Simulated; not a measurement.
```yaml
crystal:
  lattice:
    - [3.17950, 0.00000, 0.00000]
    - [-1.58975, 2.75353, 0.00000]
    - [0.00000, 0.00000, 5.40810]
  atoms:
    - { symbol: Zr, position: [0.66667, 0.33333, 0.00000] }
    - { symbol: Sc, position: [0.00000, 0.00000, 0.50000] }
```

Space group P-6m2; a structure from a database of computed crystals, not necessarily the ambient phase; computed without spin polarisation.

Method: DFT r2SCAN, scalar-relativistic, plane waves, PAW.

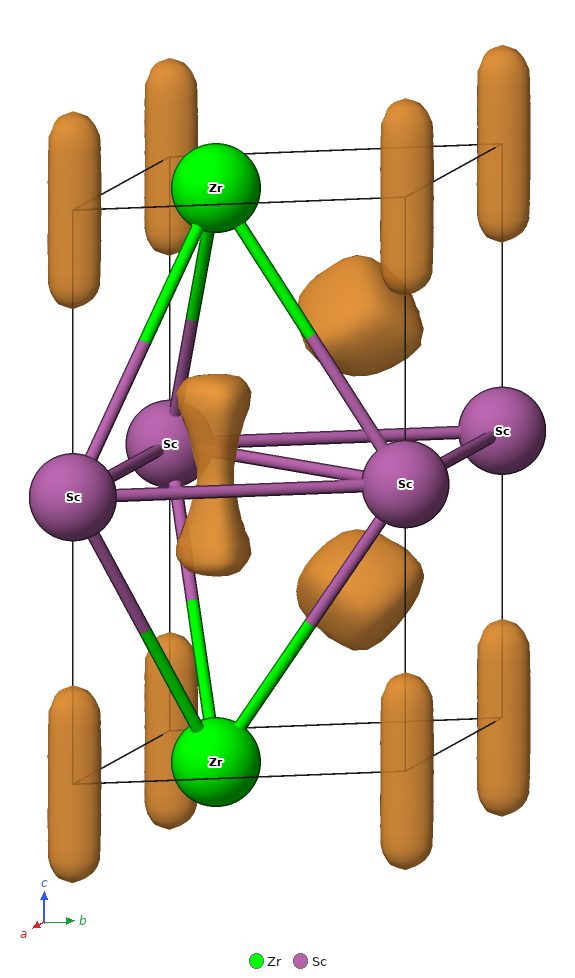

ZrSc. Isosurface of the electron localisation function at 0.65 (orange), seen slightly off an axis. Core shells and regions of very low density are left out. Sticks mark near contacts.

In a PAW calculation such maps are meaningful between the atoms, not at the nuclei.

Question: What do the ELF domains correspond to?

Answer: The ELF exceeds this value in four pockets between the atoms, centred on no nucleus (multi-centre or interstitial), counted in one cell of 2 atoms. Regions shared between cells count once. Profiles from the grid: Zr–Zr (3.18 Å): the ELF is about 0.25 at the midpoint: no localised pair shows between them. Sc–Sc (3.18 Å): the ELF is about 0.20 at the midpoint; no shared electron pair shows on this line.

Question: Metal or insulator at this level of theory?

Answer: It is gapless in this calculation (a metal or semimetal).

Timing: the r2SCAN single point behind this (2 atoms in its input) took 31 s on one thread of Arm Neoverse V2, with a peak memory of 0.57 GiB. The command was `dft run input.yaml --threads 1 --pin off --max-ram 2048MiB --backend cpu --events-out ev --progress --plain --runs-dir out`. The host was shared, so the time is rough. The program was a development build.
